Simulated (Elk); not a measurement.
**Optical response of CdSe (Cadmoselite)**

Wanted: where CdSe (Cadmoselite) starts to absorb, how strongly, and its refractive index. The cell comes from an older database entry, whose edges can differ from later determinations, mostly by under a per cent.

Calculated with Elk 11.2.3 (patched build); DFT, PBE, all-electron APW+lo, Dirac cores, scalar-relativistic bands, independent-particle optical response without local fields.

The database entry behind the starting cell differs from later determinations by our own check (inner coordinate of an old entry), so it need not match the best structure at ambient conditions.

## Step 1: Starting point

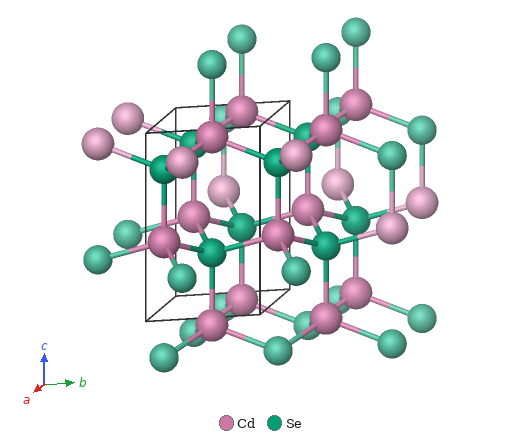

Start, viewed slightly off an axis; cadmium pink, selenium teal. 2×2×1 cells are drawn. Some periodic images of atoms are drawn too.

## Step 2: Ground state

First the ground state: is it a metal or has it a gap?

This step: DFT, PBE, all-electron APW+lo, Dirac cores, scalar-relativistic bands, ground state (Elk 11.2.3 (patched build)).

elk.in reads:

```
tasks
  0
  120

xctype
  20

nempty
  14

lorbcnd
  .true.

rgkmax
  7.0

swidth
  0.0018375

maxscl
  100

epsengy
  1e-05

sppath
  './'

avec
  8.125822335920 0.000000000000 0.000000000000
  -4.062911167960 7.037168569546 0.000000000000
  0.000000000000 0.000000000000 13.265877394873

atoms
  2
  'Cd.in'
  2
  0.666666666667 0.333333333333 0.500000000000   0.000 0.000 0.000
  0.333333333333 0.666666666667 0.000000000000   0.000 0.000 0.000
  'Se.in'
  2
  0.666666666667 0.333333333333 0.885000000000   0.000 0.000 0.000
  0.333333333333 0.666666666667 0.385000000000   0.000 0.000 0.000

ngridk
  9 9 5
```

Launch:

```
$ OMP_NUM_THREADS=4 elk
```

Numbers of over 12 decimals in the logs are rounded to 6 here.

Output:

```text
┌─────────────────────────┐
│ Elk code version 11.2.3 │
└─────────────────────────┘

All units are atomic (Hartree, Bohr, etc.)

┌─────────────────────────────────────────────────┐
│ Ground-state run starting from atomic densities │
└─────────────────────────────────────────────────┘

Lattice vectors :
   8.125822336       0.000000000       0.000000000
  -4.062911168       7.037168570       0.000000000
   0.000000000       0.000000000       13.26587739

Reciprocal lattice vectors :
  0.7732368550      0.4464285064      -0.000000000
   0.000000000      0.8928570127       0.000000000
   0.000000000      -0.000000000      0.4736351106

Unit cell volume      :    758.5797691
Brillouin zone volume :   0.3269929196

Muffin-tin inner radius fraction :   0.1000000000E-01

Nuclei treated as point charges

Species : 1 (Cd)
 parameters loaded from : Cd.in
 name : cadmium
 nuclear charge    :   -48.00000000
 electronic charge :    48.00000000
 atomic mass :    204912.7176
 muffin-tin radius :    2.539294698
 number of radial points in muffin-tin :   1193
 inner part over the whole radius :   0.9906930901E-02
 number on inner part of muffin-tin    :    849
 approximate nuclear radius :   0.8708852602E-04
 number of mesh points to nuclear radius :    427
 atomic positions (lattice), magnetic fields (Cartesian) :
  1 :   0.00000000  0.00000000  0.00000000    0.00000000  0.00000000  0.00000000
  2 :   0.66666667  0.33333333  0.50000000    0.00000000  0.00000000  0.00000000

Species : 2 (Se)
 parameters loaded from : Se.in
 name : selenium
 nuclear charge    :   -34.00000000
 electronic charge :    34.00000000
 atomic mass :    143935.2749
 muffin-tin radius :    2.343964337
 number of radial points in muffin-tin :    993
 inner part over the whole radius :   0.9887223179E-02
 number on inner part of muffin-tin    :    702
 approximate nuclear radius :   0.7785908700E-04
 number of mesh points to nuclear radius :    343
 atomic positions (lattice), magnetic fields (Cartesian) :
  1 :   0.00000000  0.00000000  0.38500000    0.00000000  0.00000000  0.00000000
  2 :   0.66666667  0.33333333  0.88500000    0.00000000  0.00000000  0.00000000

Total number of atoms per unit cell :    4
Total muffin-tin volume :    245.0572338
 ratio of muffin-tin to unit cell volume :   0.3230474154

Spin treatment :
 spin-unpolarised

Number of Bravais lattice symmetries :   24
Number of crystal symmetries         :   12
Crystal has no inversion symmetry
Complex Hermitian eigensolver will be used

k-point grid :      9     9     5
k-point offset :    0.000000000       0.000000000       0.000000000
k-point set is reduced with full crystal symmetry group
Total number of k-points :       60

Muffin-tin radius times maximum |G+k| :    7.000000000
 using average radius
Maximum |G+k| for APW functions       :    2.866937817
Maximum (1/2)|G+k|²                   :    4.109666225
Maximum |G| for potential and density :    12.00000000
Constant for pseudocharge density :    8
 order of it for each species :   15  15
 order of it for pair densities of each species (exact exchange by exxq0 0: 15) :   11   9
Radial integration step length :    1

G-vector grid sizes :     32    32    54
Number of G-vectors :    22143

Maximum angular momentum used for
 APW functions            :    8
 outer part of muffin-tin :    6
 inner part of muffin-tin :    2

Total nuclear charge    :   -164.0000000
Total core charge       :    96.00000000
Total valence charge    :    68.00000000
Total excess charge     :    0.000000000
Total electronic charge :    164.0000000

Effective Wigner radius, rₛ :    1.033608962

Number of empty states         :     56
Total number of valence states :     91
Total number of core states    :     96

Conduction state local-orbitals added automatically
Third-order local-orbitals added for an l without core states : F
Total number of local-orbitals :    260

Exchange-correlation functional :     20     0     0
 Perdew-Burke-Ernzerhof, Phys. Rev. Lett. 77, 3865 (1996)
 gradient requirement :    1
 generalised gradient approximation (GGA)

Smearing type :    3
 Fermi-Dirac
Smearing width :   0.1837500000E-02
Effective electronic temperature (K) :    580.2366081

Mixing type :    3
 Broyden mixing, J. Phys. A: Math. Gen. 17, L317 (1984)

Kohn-Sham potential initialised from atomic data

┌──────────────────────────────┐
│ Self-consistent loop started │
└──────────────────────────────┘

┌─────────────────┐
│ Loop number : 1 │
└─────────────────┘

Energies :
 Fermi                       :     0.95758278874559E-02
 sum of occupied eigenvalues :     -9558.6185733839
 electron kinetic            :      16710.045826145
 core electron kinetic       :      15924.232135632
 Coulomb                     :     -32277.797956277
 Coulomb potential           :     -25624.808136769
 nuclear-nuclear             :     -1605.5548192806
 electron-nuclear            :     -35752.479184867
 Hartree                     :      5080.2360478705
 Madelung                    :     -19465.393887893
 xc potential                :     -643.85626276009
 exchange                    :     -477.11861813786
 correlation                 :     -8.476631
 electron entropic           :    -0.62378833329693E-08
 total energy                :     -16053.347379548

Density of states at Fermi energy :   0.1419326739E-03
 (states/Hartree/unit cell)

Estimated indirect band gap :   0.4184105457E-01
 from k-point 1 to k-point 1
Estimated direct band gap   :   0.4184105457E-01
 at k-point 1

Charges :
 core                        :    96.00000000
 valence                     :    68.00000000
 interstitial                :    6.167418236
 muffin-tins (core leakage)
  species : 1 (Cd)
   atom 1                    :    46.36610304     (  0.3499850382E-03)
   atom 2                    :    46.36610304     (  0.3499850382E-03)
  species : 2 (Se)
   atom 1                    :    32.55018784     (  0.8366573454E-04)
   atom 2                    :    32.55018784     (  0.8366573454E-04)
 total in muffin-tins        :    157.8325818
 total calculated charge     :    163.9986487
 total charge                :    164.0000000
 error                       :   0.1351307936E-02

┌─────────────────┐
│ Loop number : 2 │
└─────────────────┘

Energies :
 Fermi                       :     0.10547279131270E-01
 sum of occupied eigenvalues :     -9558.5159395265
 electron kinetic            :      16709.695783424
 core electron kinetic       :      15923.970887696
 Coulomb                     :     -32277.841507393
 Coulomb potential           :     -25624.740624616
 nuclear-nuclear             :     -1605.5548192806
 electron-nuclear            :     -35752.631456655
 Hartree                     :      5080.3447685434
 Madelung                    :     -19465.471195085
 xc potential                :     -643.47109833498
 exchange                    :     -477.12139837604
 correlation                 :     -8.476730
 electron entropic           :    -0.66529293418254E-08
 total energy                :     -16053.743851898

Density of states at Fermi energy :   0.1521888223E-03
 (states/Hartree/unit cell)

Estimated indirect band gap :   0.4159000334E-01
 from k-point 1 to k-point 1
Estimated direct band gap   :   0.4159000334E-01
 at k-point 1

Charges :
 core                        :    96.00000000
 valence                     :    68.00000000
 interstitial                :    6.168465484
 muffin-tins (core leakage)
  species : 1 (Cd)
   atom 1                    :    46.36936782     (  0.3496495816E-03)
   atom 2                    :    46.36936782     (  0.3496495816E-03)
  species : 2 (Se)
   atom 1                    :    32.54639944     (  0.8370472024E-04)
   atom 2                    :    32.54639944     (  0.8370472024E-04)
 total in muffin-tins        :    157.8315345
 total calculated charge     :    163.9986498
 total charge                :    164.0000000
 error                       :   0.1350202698E-02

RMS change in Kohn-Sham potential (target) :   0.1676272184     (  0.1000000000E-05)
Absolute change in total energy (target)   :   0.3964723501     (  0.1000000000E-04)

[... 14 loops left out ...]

┌──────────────────┐
│ Loop number : 17 │
└──────────────────┘

Energies :
 Fermi                       :     0.114398
 sum of occupied eigenvalues :     -9543.4570344444
 electron kinetic            :      16711.174602044
 core electron kinetic       :      15923.070255412
 Coulomb                     :     -32278.092133568
 Coulomb potential           :     -25621.551478914
 nuclear-nuclear             :     -1605.5548192806
 electron-nuclear            :     -35756.159092487
 Hartree                     :      5083.6217781991
 Madelung                    :     -19467.316394111
 xc potential                :     -633.08015757465
 exchange                    :     -477.18718186215
 correlation                 :     -8.480222
 electron entropic           :    -0.38958032067890E-06
 total energy                :     -16052.584936049

Density of states at Fermi energy :   0.1364583205E-01
 (states/Hartree/unit cell)

Estimated indirect band gap :   0.2527067133E-01
 from k-point 1 to k-point 1
Estimated direct band gap   :   0.2527067133E-01
 at k-point 1

Charges :
 core                        :    96.00000000
 valence                     :    68.00000000
 interstitial                :    6.200656354
 muffin-tins (core leakage)
  species : 1 (Cd)
   atom 1                    :    46.52497861     (  0.3371663619E-03)
   atom 2                    :    46.52497861     (  0.3371663619E-03)
  species : 2 (Se)
   atom 1                    :    32.37469321     (  0.8421361819E-04)
   atom 2                    :    32.37469321     (  0.8421361819E-04)
 total in muffin-tins        :    157.7993436
 total calculated charge     :    163.9986938
 total charge                :    164.0000000
 error                       :   0.1306228245E-02

RMS change in Kohn-Sham potential (target) :   0.8160702111E-08 (  0.1000000000E-05)
Absolute change in total energy (target)   :   0.2692419002E-05 (  0.1000000000E-04)

Convergence targets achieved

┌──────────────────┐
│ Loop number : 18 │
└──────────────────┘

Energies :
 Fermi                       :     0.114398
 sum of occupied eigenvalues :     -9543.4570345632
 electron kinetic            :      16711.174601743
 core electron kinetic       :      15923.070254960
 Coulomb                     :     -32278.092133405
 Coulomb potential           :     -25621.551478826
 nuclear-nuclear             :     -1605.5548192806
 electron-nuclear            :     -35756.159092262
 Hartree                     :      5083.6217781381
 Madelung                    :     -19467.316393992
 xc potential                :     -633.08015747996
 exchange                    :     -477.18718185640
 correlation                 :     -8.480222
 electron entropic           :    -0.38958011920685E-06
 total energy                :     -16052.584936182

Density of states at Fermi energy :   0.1364582406E-01
 (states/Hartree/unit cell)

Estimated indirect band gap :   0.2527067352E-01
 from k-point 1 to k-point 1
Estimated direct band gap   :   0.2527067352E-01
 at k-point 1

Charges :
 core                        :    96.00000000
 valence                     :    68.00000000
 interstitial                :    6.200656362
 muffin-tins (core leakage)
  species : 1 (Cd)
   atom 1                    :    46.52497860     (  0.3371663610E-03)
   atom 2                    :    46.52497860     (  0.3371663610E-03)
  species : 2 (Se)
   atom 1                    :    32.37469322     (  0.8421362048E-04)
   atom 2                    :    32.37469322     (  0.8421362048E-04)
 total in muffin-tins        :    157.7993436
 total calculated charge     :    163.9986938
 total charge                :    164.0000000
 error                       :   0.1306228244E-02

┌──────────────────────────────┐
│ Self-consistent loop stopped │
└──────────────────────────────┘

Warning : core states of species 1 leak from the muffin-tin :   0.3371663610E-03

Wrote STATE.OUT
```

It took 83 s on 4 threads of Arm Neoverse V2, shared host; peak memory 0.25 GiB; 5.3 min of CPU time.

Read-outs, printed or worked out from the files:

```
total energy           : -16053 Ha
Fermi energy           : 3.113 eV
DOS at the Fermi level : 5.01e-4 states/eV/cell
gap on the k-mesh      : 0.6877 eV
direct gap on the mesh : 0.6877 eV
```

There is a gap, 0.69 eV on this mesh (points off the mesh can give less), so no carriers' term is needed.

## Step 3: Independent particles

With the density converged, the vertical transitions are summed over the zone.

This step: DFT, PBE, all-electron APW+lo, Dirac cores, scalar-relativistic bands, independent-particle optical response without local fields (Elk 11.2.3 (patched build)).

Edit elk.in of step 2 so:

```diff
@@ -1,4 +1,7 @@
 tasks
-  0
-  120
+  121
+
+optcomp
+  1 1
+  3 3
 
@@ -17,9 +20,7 @@
 swidth
-  0.0018375
+  0.0036749
 
-maxscl
-  100
-
-epsengy
-  1e-05
+wplot
+  400 100 0
+  0.0 0.80849
```

Launch:

```
$ OMP_NUM_THREADS=4 elk
```

Output:

```text
┌─────────────────────────────────┐
│ Elk code version 11.2.3 started │
└─────────────────────────────────┘

Info(readinput): the functional depends on the density's gradient
 muffin-tin radial points multiplied by    2.00000
 (not where nrmtscf is given)

┌────────────────────┐
│ Current task : 121 │
└────────────────────┘
Info(checkmt): changed muffin-tin radius of species 1 (Cd) from   2.6000 to   2.5393
Info(checkmt): changed muffin-tin radius of species 2 (Se) from   2.4000 to   2.3440

Info(findsymcrys): atomic basis shift (lattice) :
  0.3333333333      0.6666666667      0.5000000000
See GEOMETRY.OUT for new atomic positions

Info(dielectric):
 dielectric tensor written to EPSILON_ij.OUT
 optical conductivity written to SIGMA_ij.OUT
 for components
  i = 1, j = 1
  i = 3, j = 3

┌──────────────────┐
│ Elk code stopped │
└──────────────────┘
```

Run time: 5 s. Hardware: 4 threads; peak memory 0.05 GiB.

Numbers from this step:

- electronic dielectric constant ε∞, mean over x, y and z (by symmetry where fewer were run): 9.041

The Im ε has structure finer than the step of the table below, so its rows give means over 1 eV, whole bins alone (the curve runs from 0 to 21.9 eV). Peaks (eV: height): E ∥ x 0.7: 5.68, 1.6: 4.03, 3.0: 5.37, 3.9: 7.96, 4.5: 10.4, 5.1: 7.84, 6.2: 9.70; E ∥ z 0.7: 6.16, 1.6: 5.35, 3.6: 10.0, 4.1: 13.2, 5.1: 6.36, 6.2: 9.96, 7.6: 6.76.

Sum at mesh points, not converged in k; values under the direct gap are tails of Lorentzian lines. The Im ε by photon energy; means over each step:

```tsv
photon energy (eV)	E ∥ x	E ∥ z
1	1.90	2.00
2	2.31	2.28
3	3.88	3.18
4	7.09	8.99
5	7.03	5.87
6	7.90	7.61
7	6.67	5.91
8	4.08	4.18
9	2.26	2.38
10	1.56	1.64
11	1.40	1.26
12	0.857	0.917
13	0.838	0.812
14	0.826	0.934
15	0.677	0.673
16	0.563	0.566
17	0.497	0.477
18	0.434	0.401
19	0.443	0.449
20	0.423	0.472
21	0.420	0.472
```

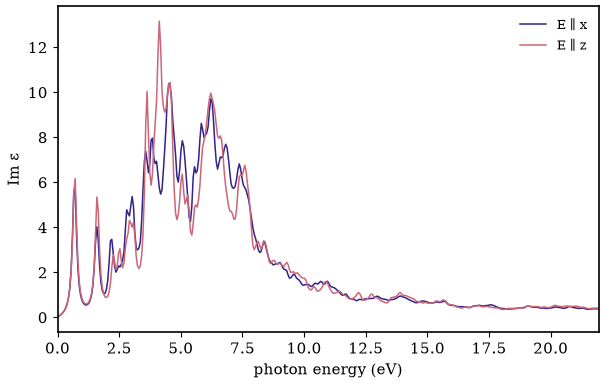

Im ε against photon energy.

The reflectivity at normal incidence has structure finer than the step of the table below, so its rows give means over 2 eV, whole bins alone (the curve runs from 0 to 21.9 eV). Peaks (eV: height): E ∥ x 4.6: 37.2, 5.1: 32.9, 6.3: 41.5, 6.9: 41.7, 7.9: 50.3, 8.5: 46.7, 11.5: 36.3; E ∥ z 3.6: 36.7, 4.1: 41.3, 4.6: 42.6, 6.7: 44.6, 7.9: 53.7, 8.5: 45.5, 10.1: 43.2.

Sum at mesh points, not converged in k. Table of reflectivity at normal incidence by photon energy; means over each step:

```tsv
photon energy (eV)	E ∥ x (%)	E ∥ z (%)
2	24.3	23.6
4	30.2	32.4
6	33.6	32.9
8	43.6	40.4
10	35.5	35.6
12	27.8	25.3
14	16.2	15.6
16	11.6	11.7
18	6.40	5.58
20	4.33	4.00
```

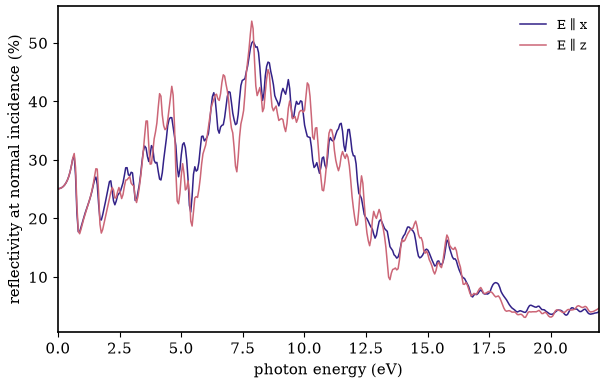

Reflectivity at normal incidence, plotted against photon energy.

The loss function −Im 1/ε at q → 0 has structure finer than the step of the table below, so its rows give means over 1 eV, whole bins alone (the curve runs from 0 to 21.9 eV). Peaks (eV: height): E ∥ x 13.4: 1.33, 16.2: 1.81, 17.9: 1.58; E ∥ z 11.9: 1.15, 12.5: 1.29, 13.3: 1.51, 14.8: 1.55, 16.2: 1.98, 21.4: 1.09.

Sum at mesh points, not converged in k; values under the direct gap are tails of Lorentzian lines. The loss function −Im 1/ε at q → 0 by energy loss; means over each step:

```tsv
energy loss (eV)	E ∥ x	E ∥ z
1	0.0290	0.0303
2	0.0353	0.0373
3	0.0448	0.0394
4	0.0722	0.0664
5	0.123	0.155
6	0.111	0.104
7	0.147	0.169
8	0.184	0.194
9	0.300	0.317
10	0.482	0.439
11	0.577	0.665
12	0.993	1.00
13	1.19	1.22
14	1.21	1.05
15	1.42	1.42
16	1.63	1.65
17	1.35	1.38
18	1.34	1.19
19	1.01	0.895
20	0.970	0.894
21	0.978	1.00
```

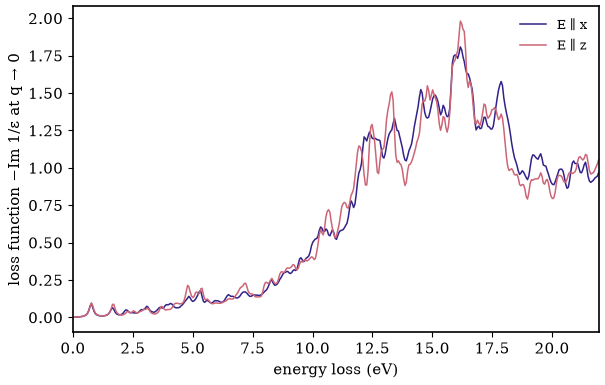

Loss function −Im 1/ε at q → 0, plotted against energy loss.

At chosen wavelengths:

```tsv
wavelength (nm)	n x	k x	R (%) x	1/α x	n z	k z	R (%) z	1/α z
1064	2.74	0.101	21.7	841 nm	2.73	0.109	21.6	776 nm
800	3.03	0.573	26.9	111 nm	3.14	0.645	28.5	98 nm
633	2.87	0.204	23.5	247 nm	2.67	0.166	20.9	303 nm
532	2.74	0.399	22.6	106 nm	2.81	0.420	23.5	101 nm
450	3.16	0.630	28.7	57 nm	3.03	0.515	26.6	70 nm
308	2.68	1.273	29.3	19 nm	3.41	1.464	36.8	17 nm
193	1.80	1.965	38.4	7.8 nm	2.02	2.149	41.2	7.1 nm
```

Below the direct gap, k and the depth come from the tails of the Lorentzian lines, not from transitions.

Rows near the edge hang on the gap, which this functional as a rule makes too small, and phonon-assisted absorption is left out.

## Step 4: Summary of results

| Property | Result |
| --- | --- |
| electronic dielectric constant ε∞, mean over x, y and z (by symmetry where fewer were run) (independent particles) | 9.04 |

At this level (PBE, independent particles) CdSe has a mean ε∞ = 9.04 and n = 2.36 at 1550 nm (E ∥ x). On the mesh the gap is 0.69 eV and the least direct gap 0.69 eV. The static values by axis are 9.04 (x), 9.03 (z). Excitons and phonon-assisted transitions are missing, and so are local fields; PBE gaps are as a rule too small, which pulls the onset down and ε∞ up. The sum runs over mesh points 0.19 Å⁻¹ apart with no interpolation, so peaks are partly noise of the mesh; over so small a direct gap single mesh points weigh heavily, so ε∞, n and their changes from run to run can be far off. Besides steps told in other documents, this task had 3 steps that ran out of time; those not told in a step above aren't shown.

[Machine, clock and banner lines and Python warnings are left out of the logs.]

[Logs are printed without paths, hosts, clocks, repeated set-up lines and the standing remarks that a program may print on its own settings, such as how far it seeks lower states.]

[Hosts, paths, dates, database ids (printed as entryN), source tags and the programs' standing remarks are cut or masked in the printed files.]
